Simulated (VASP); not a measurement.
# LaSi3Ru: cell size against the level of theory, part 2 of 3

Which functional gives the lattice of LaSi3Ru as experiment finds it, and is a dearer one worth its cost? The start is a computed cell from the Materials Project.

VASP 6.6.1, plane waves and PAW; the level of theory is named at each step.

Still holding for the runs below: This run has no spin polarisation. Its electron count is odd, so without a moment it is a metal by construction.

So far. Step 2 (Relaxation with LDA): It ends with a largest force of 0.009 eV/Å and a pressure of -0.08 GPa. The conventional cell has a = 4.213 and c = 9.859 Å.

## Step 3: Relaxation with PBEsol

This step: PBEsol; plane waves and PAW (La, Si, Ru_pv) (VASP 6.6.1).

PBEsol restores the gradient expansion of exchange and is tuned for the cells of solids.

The input, INCAR:

```
SYSTEM = LaSi3Ru
PREC = Accurate
ENCUT = 520
EDIFF = 1E-06
NELM = 100
ISMEAR = -1
SIGMA = 0.05
LREAL = .FALSE.
ALGO = Normal
GGA = PS
NBANDS = 24
LASPH = .TRUE.
LORBIT = 11
LWAVE = .FALSE.
LCHARG = .FALSE.
KPAR = 4
IBRION = 2
NSW = 60
ISIF = 3
EDIFFG = -0.01
```

The input, POSCAR:

```
LaSi3Ru
1.0
   -2.1327286600      2.1327286600      4.9822326100
    2.1327286600     -2.1327286600      4.9822326100
    2.1327286600      2.1327286600     -4.9822326100
La Si Ru
1 3 1
Direct
    0.9992937100      0.9992937100      0.0000000000
    0.4177275300      0.4177275300      0.0000000000
    0.2606647200      0.7606647200      0.5000000000
    0.7606647200      0.2606647200      0.5000000000
    0.6556503100      0.6556503100      0.0000000000
```

The input, KPOINTS:

```
Automatic mesh
0
Gamma
9 9 9
0 0 0
```

The projector-augmented-wave data sets are La, Si and Ru_pv (PBE family, release 64).

The run is started by

```sh
$ mpirun -np 4 vasp_std
```

Log:

```text
[banner, memory and clock lines left out]
running    4 mpi-ranks, on    1 nodes
 distrk:  each k-point on    1 cores,    4 groups
 distr:  one band on    1 cores,    1 groups

 POSCAR found type information on POSCAR LaSiRu
 POSCAR found :  3 types and       5 ions
 [... a notice as in an earlier step ...]

 LDA part: xc-table for (Slater+PW92), standard interpolation
 POSCAR, INCAR and KPOINTS ok, starting setup
 FFT: planning ... GRIDC
 FFT: planning ... GRID_SOFT
 FFT: planning ... GRID
 WAVECAR not read
 entering main loop
       N       E                     dE             d eps       ncg     rms          rms(c)
DAV:   1     0.314456491289E+03    0.31446E+03   -0.16170E+04  4104   0.197E+03
DAV:   2     0.811879033761E+01   -0.30634E+03   -0.29620E+03  4136   0.371E+02
DAV:   3    -0.347354079371E+02   -0.42854E+02   -0.41780E+02  5744   0.141E+02
DAV:   4    -0.373828507785E+02   -0.26474E+01   -0.25678E+01  6008   0.360E+01
DAV:   5    -0.375271784615E+02   -0.14433E+00   -0.14400E+00  5336   0.688E+00    0.155E+01
DAV:   6    -0.372791384223E+02    0.24804E+00   -0.12724E+01  5240   0.214E+01    0.563E+00
DAV:   7    -0.367030662313E+02    0.57607E+00   -0.59784E+00  5344   0.167E+01    0.530E+00
DAV:   8    -0.366206764082E+02    0.82390E-01   -0.65401E-01  5400   0.572E+00    0.952E-01
DAV:   9    -0.366105489213E+02    0.10127E-01   -0.14796E-01  5816   0.228E+00    0.457E-01
DAV:  10    -0.366095525017E+02    0.99642E-03   -0.15281E-02  5192   0.884E-01    0.128E-01
DAV:  11    -0.366099128700E+02   -0.36037E-03   -0.21504E-03  6200   0.336E-01    0.787E-02
DAV:  12    -0.366100616368E+02   -0.14877E-03   -0.57767E-04  5904   0.128E-01    0.360E-02
DAV:  13    -0.366101036450E+02   -0.42008E-04   -0.15837E-04  6448   0.695E-02    0.198E-02
DAV:  14    -0.366101169730E+02   -0.13328E-04   -0.73427E-05  5736   0.484E-02    0.933E-03
DAV:  15    -0.366101192189E+02   -0.22458E-05   -0.17283E-05  6680   0.208E-02    0.335E-03
DAV:  16    -0.366101193478E+02   -0.12897E-06   -0.38838E-06  4896   0.109E-02
   1 F= -.36610119E+02 E0= -.36602546E+02  d E =-.366101E+02
 curvature:   0.00 expect dE= 0.000E+00 dE for cont linesearch  0.000E+00
 trial: gam= 0.00000 g(F)=  0.591E-03 g(S)=  0.778E-01 ort = 0.000E+00 (trialstep = 0.100E+01)
 search vector abs. value=  0.784E-01
 bond charge predicted
       N       E                     dE             d eps       ncg     rms          rms(c)
DAV:   1    -0.377127660451E+02   -0.11026E+01   -0.20651E+01  4760   0.410E+01    0.115E+01
DAV:   2    -0.374099702215E+02    0.30280E+00   -0.18518E+01  4416   0.300E+01    0.746E+00
DAV:   3    -0.366029500487E+02    0.80702E+00   -0.44105E+00  5200   0.180E+01    0.153E+00
DAV:   4    -0.366092244392E+02   -0.62744E-02   -0.55868E-01  5552   0.444E+00    0.847E-01
DAV:   5    -0.366079231067E+02    0.13013E-02   -0.15594E-01  5656   0.248E+00    0.106E+00
DAV:   6    -0.366021426724E+02    0.57804E-02   -0.44951E-02  6320   0.138E+00    0.129E-01
DAV:   7    -0.366023900247E+02   -0.24735E-03   -0.26749E-03  5688   0.290E-01    0.113E-01
DAV:   8    -0.366024536977E+02   -0.63673E-04   -0.19684E-04  6016   0.102E-01    0.759E-02
DAV:   9    -0.366025045798E+02   -0.50882E-04   -0.19000E-04  5960   0.826E-02    0.265E-02
DAV:  10    -0.366025139804E+02   -0.94007E-05   -0.65218E-05  6288   0.538E-02    0.759E-03
DAV:  11    -0.366025167303E+02   -0.27499E-05   -0.13565E-05  5968   0.220E-02    0.469E-03
DAV:  12    -0.366025177367E+02   -0.10064E-05   -0.26913E-06  5352   0.102E-02    0.296E-03
DAV:  13    -0.366025178914E+02   -0.15471E-06   -0.17703E-06  4432   0.942E-03
   2 F= -.36602518E+02 E0= -.36595468E+02  d E =0.760146E-02
[...]
3 F= -.36628570E+02 E0= -.36621250E+02  d E =-.184502E-01
[...]
4 F= -.36628566E+02 E0= -.36621253E+02  d E =-.184470E-01
[...]
5 F= -.36629142E+02 E0= -.36621863E+02  d E =-.575335E-03
[...]
6 F= -.36629220E+02 E0= -.36621960E+02  d E =-.653204E-03
[...]
7 F= -.36629222E+02 E0= -.36621960E+02  d E =-.655589E-03
[...]
8 F= -.36629279E+02 E0= -.36622026E+02  d E =-.568733E-04
 trial-energy change:   -0.000057  1 .order   -0.000057   -0.000155    0.000042
 step:   0.7823(harm=  0.7823)  dis= 0.00047  next Energy=   -36.629283 (dE=-0.610E-04)
 bond charge predicted
       N       E                     dE             d eps       ncg     rms          rms(c)
DAV:   1    -0.366292956503E+02   -0.16262E-04   -0.74524E-04  4608   0.326E-01    0.341E-02
DAV:   2    -0.366292929560E+02    0.26943E-05   -0.22131E-04  5704   0.127E-01    0.231E-02
DAV:   3    -0.366292844284E+02    0.85276E-05   -0.56104E-05  5376   0.535E-02    0.738E-03
DAV:   4    -0.366292831355E+02    0.12929E-05   -0.60909E-06  4544   0.214E-02    0.176E-03
DAV:   5    -0.366292832459E+02   -0.11036E-06   -0.81852E-07  3024   0.135E-02
   9 F= -.36629283E+02 E0= -.36622029E+02  d E =-.613010E-04
 curvature:  -0.43 expect dE=-0.125E-04 dE for cont linesearch -0.134E-06
 trial: gam= 0.21381 g(F)=  0.534E-05 g(S)=  0.238E-04 ort =-0.730E-05 (trialstep = 0.951E+00)
 search vector abs. value=  0.338E-04
 reached required accuracy - stopping structural energy minimisation
```

The job ended after 5.5 min (4 MPI ranks of Intel Xeon 6975P-C (Granite Rapids), shared host; peak memory 2 GiB).

From OUTCAR (step 3):

```text
The static configuration has the point symmetry C_4v.

 Found     75 irreducible k-points:

   NELECT =      37.0000    total number of electrons

 E-fermi :   9.6739

 k-point     1 :       0.0000    0.0000    0.0000
  band No.  band energies     occupation
    ...
     14       6.7737      2.00000
     15       7.6276      2.00000
     16       7.8734      2.00000
     17       8.8252      2.00000
     18       8.8252      2.00000
     19      10.2652      0.00001
     20      10.2652      0.00001
     21      11.3780      0.00000
     22      12.0780      0.00000
     23      12.2194      0.00000
    ...

 k-point     2 :       0.1111    0.0000    0.0000
  band No.  band energies     occupation
    ...
     14       7.1180      2.00000
     15       7.5532      2.00000
     16       7.8366      2.00000
     17       8.8560      2.00000
     18       8.8973      2.00000
     19       9.8423      0.06662
     20       9.9748      0.00486
     21      11.4537      0.00000
     22      12.0997      0.00000
     23      12.3078      0.00000
    ...

  Total       -0.0253784     -0.0253784     -0.0342777      0.0000000      0.0000000      0.0000000
  in kB       -0.4589357     -0.4589357     -0.6198679      0.0000000      0.0000000      0.0000000
  external PRESSURE =      -0.5125797 kB  Pullay stress =       0.0000000 kB

  energy-cutoff  :      520.00
  volume of cell :       88.60
      direct lattice vectors                 reciprocal lattice vectors
    -2.114393367  2.114393367  4.954412761     0.000000000  0.236474446  0.100920134
     2.114393367 -2.114393367  4.954412761     0.236474446  0.000000000  0.100920134
     2.114393367  2.114393367 -4.954412761     0.236474446  0.236474446  0.000000000

 POSITION                                       TOTAL-FORCE (eV/Angst)
 -----------------------------------------------------------------------------------
      0.00000      0.00000      9.90319         0.000000      0.000000      0.001106
      0.00000      0.00000      4.13874         0.000000      0.000000     -0.007648
      2.11439     -0.00000      2.58578         0.000000      0.000000     -0.000294
     -0.00000      2.11439      2.58578         0.000000      0.000000     -0.000294
      0.00000      0.00000      6.49003        -0.000000     -0.000000      0.007129
 -----------------------------------------------------------------------------------
    total drift:                               -0.000000     -0.000000      0.001226

  FREE ENERGIE OF THE ION-ELECTRON SYSTEM (eV)
  ---------------------------------------------------
  free  energy   TOTEN  =       -36.6292832459 eV

  energy  without entropy=      -36.6147741666  energy(sigma->0) =      -36.62202871

 total charge
# of ion       s       p       d       f       tot
--------------------------------------------------
    1        2.031   5.629   0.799   0.157   8.616
    2        0.790   0.858   0.000   0.000   1.648
    3        0.779   0.834   0.000   0.000   1.613
    4        0.779   0.834   0.000   0.000   1.613
    5        0.389   6.306   6.272   0.000  12.968
--------------------------------------------------
tot          4.768  14.462   7.071   0.157  26.459

[... 8 parts as in an earlier step ...]

[... 5 further parts left out ...]
```

CONTCAR:

```
LaSi3Ru
   1.00000000000000
    -2.1143933671551736    2.1143933671551736    4.9544127610897633
     2.1143933671551736   -2.1143933671551736    4.9544127610897633
     2.1143933671551736    2.1143933671551736   -4.9544127610897633
  La              Si              Ru
     1     3     1
Direct
     0.9994312196609246    0.9994312196609246    0.0000000000000000
     0.4176819788597669    0.4176819788597669    0.0000000000000000
     0.2609567919804722    0.7609567919804724    0.5000000000000000
     0.7609567919804724    0.2609567919804722    0.5000000000000000
     0.6549742075183685    0.6549742075183685    0.0000000000000000
```

The PAW data sets were made with PBE, which is usual practice but a small mismatch for other functionals.

Relaxation path:

| step | energy less that of the first step (eV) | largest force (eV/Å) | pressure (GPa) | volume (Å³) |
| --- | --- | --- | --- | --- |
| 1 | 0.0000 | 0.0971 | -2.90 | 90.65 |
| 2 | 0.0076 | 0.2071 | 3.74 | 86.41 |
| 3 | -0.0185 | 0.1003 | -0.03 | 88.68 |
| 4 | -0.0184 | 0.1019 | 0.05 | 88.64 |
| 5 | -0.0190 | 0.0297 | 0.04 | 88.58 |
| 6 | -0.0191 | 0.0362 | 0.05 | 88.54 |
| 7 | -0.0191 | 0.0358 | 0.05 | 88.55 |
| 8 | -0.0192 | 0.0010 | -0.07 | 88.61 |
| 9 | -0.0192 | 0.0076 | -0.05 | 88.60 |

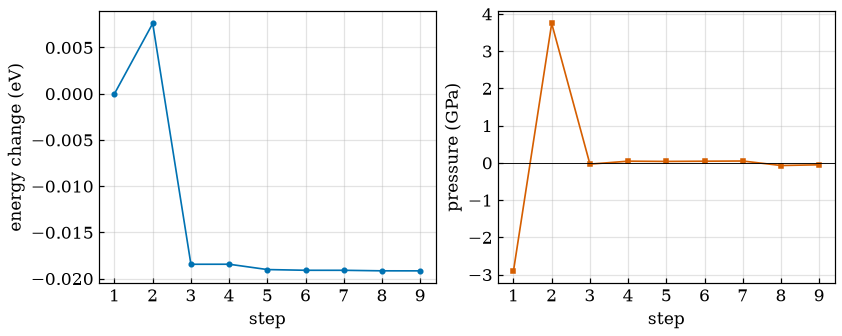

Energy and pressure along the relaxation.

| conventional cell, symmetrised | before | after | change |
| --- | --- | --- | --- |
| a (Å) | 4.265 | 4.229 | -0.9 % |
| b (Å) | 4.265 | 4.229 | -0.9 % |
| c (Å) | 9.964 | 9.909 | -0.6 % |
| volume (Å³/atom) | 18.13 | 17.72 | -2.3 % |

Final coordinates:

```cif
data_structure
_symmetry_space_group_name_H-M 'P 1'
_symmetry_Int_Tables_number 1
_cell_length_a 5.7868
_cell_length_b 5.7868
_cell_length_c 5.7868
_cell_angle_alpha 137.138
_cell_angle_beta 137.138
_cell_angle_gamma 62.226
_cell_volume 88.60
loop_
_atom_site_label
_atom_site_type_symbol
_atom_site_fract_x
_atom_site_fract_y
_atom_site_fract_z
_atom_site_occupancy
La1 La 0.99943 0.99943 0.00000 1
Si2 Si 0.41768 0.41768 0.00000 1
Si3 Si 0.26096 0.76096 0.50000 1
Si4 Si 0.76096 0.26096 0.50000 1
Ru5 Ru 0.65497 0.65497 0.00000 1
```

Numbers from this step:

| Item | Value |
| --- | --- |
| free energy (TOTEN) | -36.63 eV |
| energy at zero smearing | -36.62 eV |
| Fermi energy | 9.674 eV |
| pressure | -0.05126 GPa |
| SCF cycles over all ionic steps | 71 |

It ends at 17.72 Å³/atom, -2.3 % from the start, with -0.05 GPa left. The conventional cell has a = 4.229 and c = 9.909 Å.

## Step 4: Relaxation with r2SCAN

This step: r2SCAN; plane waves and PAW (La, Si, Ru_pv) (VASP 6.6.1).

r2SCAN adds the kinetic-energy density, costs more than a GGA and is run with LASPH.

Changes to INCAR since step 3:

```diff
@@ -9,5 +9,5 @@
 ALGO = Normal
-GGA = PS
+METAGGA = R2SCAN
+LASPH = .TRUE.
 NBANDS = 24
-LASPH = .TRUE.
 LORBIT = 11
```

POSCAR is that of step 3.

KPOINTS is that of step 3.

The run is started by

```sh
$ mpirun -np 4 vasp_std
```

Log:

```text
[banner, memory and clock lines left out]
running    4 mpi-ranks, on    1 nodes
[...]
[... a notice as in an earlier step ...]

 LDA part: xc-table for (None), standard interpolation
 POSCAR, INCAR and KPOINTS ok, starting setup
[...]
entering main loop
       N       E                     dE             d eps       ncg     rms          rms(c)
DAV:   1     0.274312942316E+03    0.27431E+03   -0.16746E+04  4112   0.203E+03
DAV:   2    -0.481543421987E+02   -0.32247E+03   -0.31237E+03  4216   0.387E+02
DAV:   3    -0.924251063944E+02   -0.44271E+02   -0.43142E+02  5760   0.148E+02
DAV:   4    -0.950423983481E+02   -0.26173E+01   -0.25425E+01  6088   0.378E+01
[...]
DAV:  16    -0.851568639587E+02   -0.13911E-04   -0.13325E-04  6680   0.559E-02    0.807E-03
DAV:  17    -0.851568619446E+02    0.20141E-05   -0.11658E-05  5512   0.189E-02    0.739E-03
DAV:  18    -0.851568614749E+02    0.46969E-06   -0.14473E-06  4784   0.764E-03
   1 F= -.85156861E+02 E0= -.85149668E+02  d E =-.851569E+02
[... from here on, the cycles between the ionic steps are left out ...]
   2 F= -.85156885E+02 E0= -.85149722E+02  d E =-.234964E-04
   3 F= -.85156964E+02 E0= -.85149785E+02  d E =-.102593E-03
   4 F= -.85156944E+02 E0= -.85149761E+02  d E =-.828053E-04
   5 F= -.85156945E+02 E0= -.85149764E+02  d E =-.833418E-04
   6 F= -.85156945E+02 E0= -.85149765E+02  d E =-.835840E-04
[...]
reached required accuracy - stopping structural energy minimisation
```

The job ended after 17 min (4 MPI ranks; peak memory 2.1 GiB).

OUTCAR, selected parts (step 4):

```text
  Total       -0.0019260     -0.0019260      0.0428390      0.0000000      0.0000000      0.0000000
  in kB       -0.0340780     -0.0340780      0.7579881      0.0000000      0.0000000      0.0000000
  external PRESSURE =       0.2299440 kB  Pullay stress =       0.0000000 kB

 POSITION                                       TOTAL-FORCE (eV/Angst)
 -----------------------------------------------------------------------------------
      0.00000      0.00000      9.95514        -0.000000     -0.000000     -0.007577
      0.00000      0.00000      4.16189        -0.000000     -0.000000      0.004797
      2.13180      0.00000      2.59696         0.000000     -0.000000      0.006260
      0.00000      2.13180      2.59696        -0.000000      0.000000      0.006260
      0.00000      0.00000      6.53156         0.000000      0.000000     -0.009740
 -----------------------------------------------------------------------------------
    total drift:                               -0.000004     -0.000004      0.000395

  FREE ENERGIE OF THE ION-ELECTRON SYSTEM (eV)
  ---------------------------------------------------
  free  energy   TOTEN  =       -85.1569450589 eV

  energy  without entropy=      -85.1425851630  energy(sigma->0) =      -85.14976511

[... 2 parts as in an earlier step ...]

[... 2 further parts left out ...]
[key lines of the parts left out:]
E-fermi :   9.5528
```

Little changed from the start: no atom moved by 0.005 Å and no cell edge by 0.1 %.

It ends at 18.11 Å³/atom, -0.1 % from the start, with 0.02 GPa left. The conventional cell has a = 4.264 and c = 9.962 Å.

(Continued in part 3 of 3.)

[Lines on the potential files, build, host, timing and source positions are cut from VASP's logs without a mark.]

[Logs are printed without paths, hosts, clocks, repeated set-up lines and the standing remarks that a program may print on its own settings, such as how far it seeks lower states.]

[Hosts, paths, dates, database ids (printed as entryN), source tags and the programs' standing remarks are cut or masked in the printed files.]

[A measured line is paired with the nearest computed mode of its activity, which favours agreement.]

[In band tables of VASP the shares of atoms and orbitals are scaled to a sum of 1 inside the atoms' spheres.]
